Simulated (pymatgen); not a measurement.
# Simulated X-ray powder pattern of MoS₂

MoS₂ is hexagonal, space group P6₃/mmc (No. 194). What is shown is a simulation from the crystal structure: Cu Kα radiation (1.5418 Å), from 0° to 95°, kinematic theory, the atoms at rest. Lines under 0.5 % of the strongest are left out.

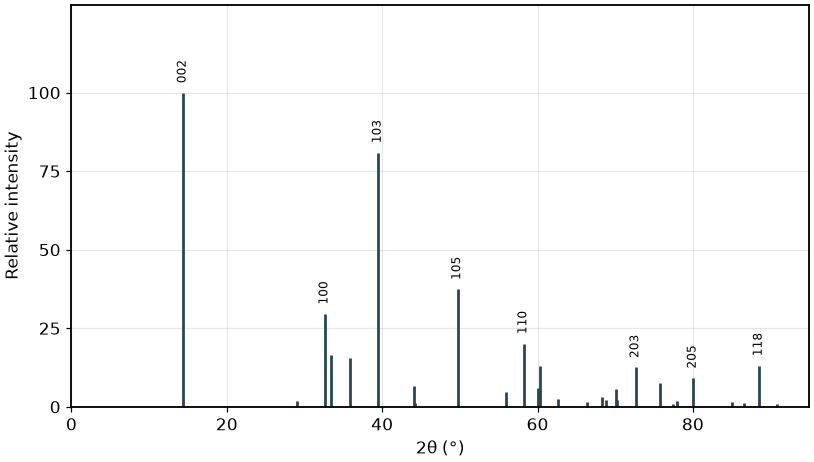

**What d belongs to the highest line, at 2θ = 14.37°?** d = λ / (2 sin θ) = 1.5418 / (2 × sin 7.185°) = 6.164 Å; the planes are (002).

**(100) stands at 32.63° and (002) at 14.37°. What are a and c of this hexagonal cell?** (100) gives a = d√(4(h² + hk + k²)/3) = 2.744 × 1.155 = 3.17 Å; (002) gives c = 2d = 2 × 6.162 = 12.32 Å.

**Where would the line at 39.49° stand with Co Kα radiation (1.79026 Å)?** The spacing stays at 2.282 Å, so sin θ = 1.79026 / (2 × 2.282) = 0.3923 and 2θ = 46.2°.

The run (pymatgen, X-ray powder pattern, MoS2) took 2.4 s on 1 thread of Intel Xeon Platinum 8488C (Sapphire Rapids), shared host.
